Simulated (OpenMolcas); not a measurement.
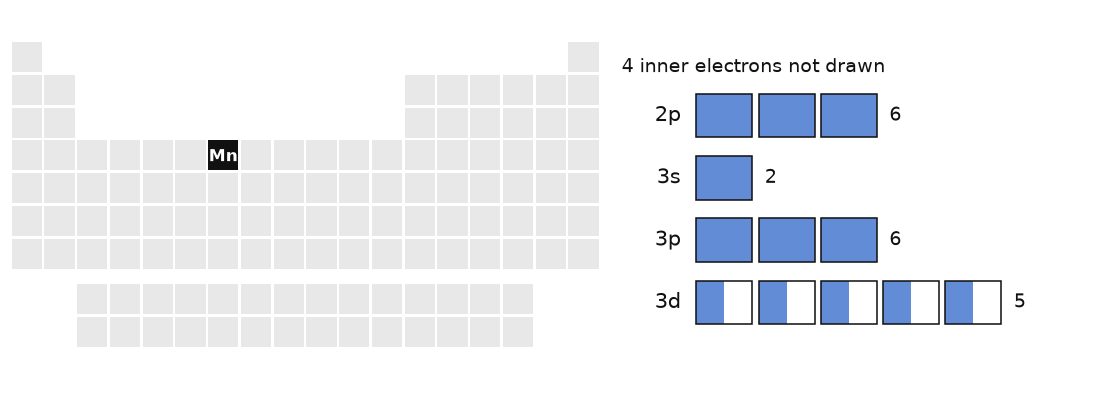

Left, the place of manganese in the periodic table; right, the outer shells of the leading configuration of the lowest level: a box for each of the 2l + 1 orbitals, shaded by the share of the shell that is filled, with the electron count at the right.

Run report: Mn²⁺, multiconfigurational calculation (part 1 of 2)

- system: Mn²⁺, among 6 point charges of −1 e at 1.89 Å, trigonal antiprism (D3d), axial distortion 1.13, whose field is part of the energies.
- method: state-averaged CASSCF, active space 5 electrons in the shell 3d, basis ANO-RCC-VDZP, DKH2 scalar Hamiltonian, spin-orbit coupling by RASSI with atomic mean-field integrals (OpenMolcas)

**Output (extracts)**
```
--- SEWARD ---
Basis set label: MN.ANO-RCC...5S4P2D1F.

      Electronic valence basis set:
      ------------------
      Associated Effective Charge  25.000000 au
      Associated Actual Charge     25.000000 au
      Nuclear Model: Point charge

      Shell  nPrim  nBasis  Cartesian Spherical Contaminant
         s      21       5        X
         p      15       4        X
         d      10       2                 X
         f       6       1                 X
                  Relativistic Douglas-Kroll-Hess integrals:
                    - DKH order of Hamiltonian: 2
                    - DKH order of Properties : 0
                  Atomic mean-field integrals
--- RASSCF ---
Wave function specifications:
      -----------------------------

      Number of closed shell electrons          18
      Number of electrons in active shells       5
      Max number of holes in RAS1 space          0
      Max nr of electrons in RAS3 space          0
      Number of inactive orbitals                9
      Number of active orbitals                  5
      Number of secondary orbitals              20
      Spin quantum number                      2.5
      State symmetry                             1
Orbital specifications:
      -----------------------

      Symmetry species                           1   2
                                                ag  au
      Frozen orbitals                            0   0
      Inactive orbitals                          3   6
      Active orbitals                            5   0
      RAS1 orbitals                              0   0
      RAS2 orbitals                              5   0
      RAS3 orbitals                              0   0
      Secondary orbitals                         7  13
      Deleted orbitals                           0   0
      Number of basis functions                 15  19
      Number of CSFs                             1
      Number of root(s) required                 1
      Iter CI   SX   CI       RASSCF       Energy    max ROT     max BLB   max BLB  Level Ln srch  Step   QN
          iter iter root      energy       change     param      element    value   shift minimum  type update
 Nr of preliminary CI iterations:   1
      Total energies have been shifted. Add                -1000.00 au
        1   1    7    1  -159.94407129    0.00E+00  -6.41E-02    4  11 1  9.87E-02*  0.29   0.00    SX    NO
        2   1    7    1  -159.96315562   -1.91E-02* -2.81E-02    6  12 2  1.02E-01*  0.40   0.00    SX    NO
        3   1    7    1  -159.96755192   -4.40E-03*  1.37E-02    5  11 2 -3.74E-02*  0.34   0.00    SX    NO
        4   1    7    1  -159.96852269   -9.71E-04* -7.53E-03    6  12 2  2.19E-02*  0.37   0.00    SX    NO
        5   1    6    1  -159.96878509   -2.62E-04* -2.18E-03    5  11 2 -1.07E-02*  0.36   0.69    QN   YES
        6   1    6    1  -159.96887066   -8.56E-05*  1.94E-03    6   9 1 -1.00E-03*  0.36   1.08    QN   YES
        7   1    5    1  -159.96887561   -4.95E-06*  1.35E-03    6   9 1 -4.81E-04*  0.36   1.70    LS   YES
        8   1    6    1  -159.96887661   -1.00E-06* -3.32E-04    6  12 2  5.75E-04*  0.36   1.00    QN   YES
        9   1    5    1  -159.96887695   -3.37E-07*  6.25E-05    4  10 2  5.82E-05   0.36   1.17    QN   YES
       10   1    4    1  -159.96887696   -1.05E-08*  8.35E-06    4  14 1  1.03E-05   0.36   1.10    QN   YES
       11   1    3    1  -159.96887696   -4.64E-10   2.67E-06    6  12 2 -3.69E-06   0.36   1.30    QN   YES
      Convergence after 11 iterations
       12   1    3    1  -159.96887696   -3.89E-11   2.67E-06    4  11 1  3.00E-07   0.36   1.30    QN   YES
      Natural orbitals and occupation numbers for root  1
      sym 1:   1.000000   1.000000   1.000000   1.000000   1.000000
::    RASSCF root number  1 Total energy:  -1159.96887696
--- RASSCF ---
Wave function specifications:
      -----------------------------

      Number of closed shell electrons          18
      Number of electrons in active shells       5
      Max number of holes in RAS1 space          0
      Max nr of electrons in RAS3 space          0
      Number of inactive orbitals                9
      Number of active orbitals                  5
      Number of secondary orbitals              20
      Spin quantum number                      1.5
      State symmetry                             1
Orbital specifications:
      -----------------------

      Symmetry species                           1   2
                                                ag  au
      Frozen orbitals                            0   0
      Inactive orbitals                          3   6
      Active orbitals                            5   0
      RAS1 orbitals                              0   0
      RAS2 orbitals                              5   0
      RAS3 orbitals                              0   0
      Secondary orbitals                         7  13
      Deleted orbitals                           0   0
      Number of basis functions                 15  19
      Number of CSFs                            24
      Number of root(s) required                24
      Iter CI   SX   CI       RASSCF       Energy    max ROT     max BLB   max BLB  Level Ln srch  Step   QN
          iter iter root      energy       change     param      element    value   shift minimum  type update
 Nr of preliminary CI iterations:   1
      Total energies have been shifted. Add                -1000.00 au
        1   1    6    0  -159.78456949    0.00E+00   1.58E-02    8  15 1 -2.39E-02*  0.36   0.00    SX    NO
        2   1    7    0  -159.78591884   -1.35E-03* -4.21E-03    4  12 2 -2.52E-02*  0.33   0.00    SX    NO
        3   1    6    0  -159.78612368   -2.05E-04* -3.30E-03    4  12 2  7.20E-03*  0.34   0.00    SX    NO
        4   1    6    0  -159.78617190   -4.82E-05* -1.45E-03    5  10 2 -5.53E-03*  0.33   0.00    SX    NO
        5   1    6    0  -159.78618492   -1.30E-05* -5.86E-04    4  12 2  2.56E-03*  0.34   0.65    QN   YES
        6   1    5    0  -159.78619018   -5.26E-06*  2.13E-04    6   9 1 -1.15E-04*  0.34   1.02    QN   YES
        7   1    5    0  -159.78619023   -5.25E-08*  1.95E-04    6   9 1 -6.02E-05   0.34   1.91    LS   YES
        8   1    4    0  -159.78619025   -1.55E-08* -3.06E-05    4  11 1  3.23E-05   0.34   1.00    QN   YES
        9   1    4    0  -159.78619025   -3.35E-09  -1.14E-05    4   9 2 -1.01E-05   0.34   1.29    QN   YES
      Convergence after  9 iterations
       10   1    4    0  -159.78619025   -2.89E-10  -1.14E-05    4  12 2  2.68E-06   0.34   1.29    QN   YES
      Natural orbitals and occupation numbers for root  1
      sym 1:   1.162520   1.000001   1.662047   0.338787   0.836645
      Natural orbitals and occupation numbers for root  2
      sym 1:   0.853514   1.660104   1.010596   1.146486   0.329299
      Natural orbitals and occupation numbers for root  3
      sym 1:   0.593309   1.406691   1.000000   1.406691   0.593309
::    RASSCF root number  1 Total energy:  -1159.83538529
::    RASSCF root number  2 Total energy:  -1159.83538528
::    RASSCF root number  3 Total energy:  -1159.83440851
::    RASSCF root number  4 Total energy:  -1159.82795111
::    RASSCF root number  5 Total energy:  -1159.82795111
::    RASSCF root number  6 Total energy:  -1159.82714855
::    RASSCF root number  7 Total energy:  -1159.82573770
::    RASSCF root number  8 Total energy:  -1159.82573770
::    RASSCF root number  9 Total energy:  -1159.82552369
::    RASSCF root number 10 Total energy:  -1159.80269478
::    RASSCF root number 11 Total energy:  -1159.80269478
::    RASSCF root number 12 Total energy:  -1159.79659014
::    RASSCF root number 13 Total energy:  -1159.79659013
::    RASSCF root number 14 Total energy:  -1159.79286616
::    RASSCF root number 15 Total energy:  -1159.79278714
::    RASSCF root number 16 Total energy:  -1159.78190596
::    RASSCF root number 17 Total energy:  -1159.78190596
::    RASSCF root number 18 Total energy:  -1159.72984526
::    RASSCF root number 19 Total energy:  -1159.72566413
::    RASSCF root number 20 Total energy:  -1159.72566413
::    RASSCF root number 21 Total energy:  -1159.72098324
::    RASSCF root number 22 Total energy:  -1159.72037711
::    RASSCF root number 23 Total energy:  -1159.71638413
::    RASSCF root number 24 Total energy:  -1159.71638411
--- RASSCF ---
Wave function specifications:
      -----------------------------

      Number of closed shell electrons          18
      Number of electrons in active shells       5
      Max number of holes in RAS1 space          0
      Max nr of electrons in RAS3 space          0
      Number of inactive orbitals                9
      Number of active orbitals                  5
      Number of secondary orbitals              20
      Spin quantum number                      0.5
      State symmetry                             1
Orbital specifications:
      -----------------------

      Symmetry species                           1   2
                                                ag  au
      Frozen orbitals                            0   0
      Inactive orbitals                          3   6
      Active orbitals                            5   0
      RAS1 orbitals                              0   0
      RAS2 orbitals                              5   0
      RAS3 orbitals                              0   0
      Secondary orbitals                         7  13
      Deleted orbitals                           0   0
      Number of basis functions                 15  19
      Number of CSFs                            75
      Number of root(s) required                75
      Iter CI   SX   CI       RASSCF       Energy    max ROT     max BLB   max BLB  Level Ln srch  Step   QN
          iter iter root      energy       change     param      element    value   shift minimum  type update
 Nr of preliminary CI iterations:   1
      Total energies have been shifted. Add                -1000.00 au
        1   1    6    0  -159.67754449    0.00E+00   8.65E-03    7  14 1 -1.29E-02*  0.33   0.00    SX    NO
        2   1    6    0  -159.67801493   -4.70E-04* -2.64E-03    4  12 2 -1.53E-02*  0.32   0.00    SX    NO
        3   1    6    0  -159.67809085   -7.59E-05* -1.97E-03    5  10 2  4.77E-03*  0.33   0.00    SX    NO
        4   1    6    0  -159.67811021   -1.94E-05*  9.59E-04    6  11 2 -3.61E-03*  0.32   0.00    SX    NO
        5   1    6    0  -159.67811588   -5.67E-06* -3.72E-04    4  12 2  1.77E-03*  0.32   0.65    QN   YES
        6   1    5    0  -159.67811839   -2.51E-06*  1.65E-04    6   9 1 -8.47E-05   0.32   1.02    QN   YES
        7   1    4    0  -159.67811842   -2.95E-08*  1.71E-04    6   9 1 -4.55E-05   0.32   2.03    LS   YES
        8   1    5    0  -159.67811843   -1.03E-08* -1.70E-05    7  14 1  2.20E-05   0.32   1.00    QN   YES
        9   1    4    0  -159.67811843   -1.68E-09   6.17E-06    4   9 2 -6.30E-06   0.32   1.23    QN   YES
      Convergence after  9 iterations
       10   1    4    0  -159.67811843   -1.09E-10   6.17E-06    4  12 2  1.91E-06   0.32   1.23    QN   YES
      Natural orbitals and occupation numbers for root  1
      sym 1:   1.692782   0.300491   1.013454   1.692782   0.300491
      Natural orbitals and occupation numbers for root  2
      sym 1:   1.674415   0.297094   1.647849   0.342015   1.038628
      Natural orbitals and occupation numbers for root  3
      sym 1:   0.312105   1.681307   1.640151   0.326019   1.040418
::    RASSCF root number  1 Total energy:  -1159.77682215
::    RASSCF root number  2 Total energy:  -1159.77645769
::    RASSCF root number  3 Total energy:  -1159.77645768
::    RASSCF root number  4 Total energy:  -1159.77212085
::    RASSCF root number  5 Total energy:  -1159.77086646
::    RASSCF root number  6 Total energy:  -1159.77086646
::    RASSCF root number  7 Total energy:  -1159.76923727
::    RASSCF root number  8 Total energy:  -1159.76923726
::    RASSCF root number  9 Total energy:  -1159.76886714
::    RASSCF root number 10 Total energy:  -1159.76754394
::    RASSCF root number 11 Total energy:  -1159.76684608
::    RASSCF root number 12 Total energy:  -1159.76684608
::    RASSCF root number 13 Total energy:  -1159.76423555
::    RASSCF root number 14 Total energy:  -1159.74949150
::    RASSCF root number 15 Total energy:  -1159.74901975
::    RASSCF root number 16 Total energy:  -1159.74901975
::    RASSCF root number 17 Total energy:  -1159.74452359
::    RASSCF root number 18 Total energy:  -1159.74452359
::    RASSCF root number 19 Total energy:  -1159.73778537
::    RASSCF root number 20 Total energy:  -1159.73319338
::    RASSCF root number 21 Total energy:  -1159.73319337
::    RASSCF root number 22 Total energy:  -1159.73257056
::    RASSCF root number 23 Total energy:  -1159.73191687
::    RASSCF root number 24 Total energy:  -1159.72904499
::    RASSCF root number 25 Total energy:  -1159.72904499
::    RASSCF root number 26 Total energy:  -1159.72355053
::    RASSCF root number 27 Total energy:  -1159.72355052
::    RASSCF root number 28 Total energy:  -1159.72338982
::    RASSCF root number 29 Total energy:  -1159.72084106
::    RASSCF root number 30 Total energy:  -1159.72084106
```

(Continued in part 2.) Outcome of the run: converged.

Time and hardware: the OpenMolcas run behind this needed 32 s on one thread of AMD EPYC 7R13 (Zen 3). The command was `OMP_NUM_THREADS=1 MOLCAS_MEM=1689 MOLCAS_PROJECT=a pymolcas a.inp > a.log`. The host was shared with other jobs.
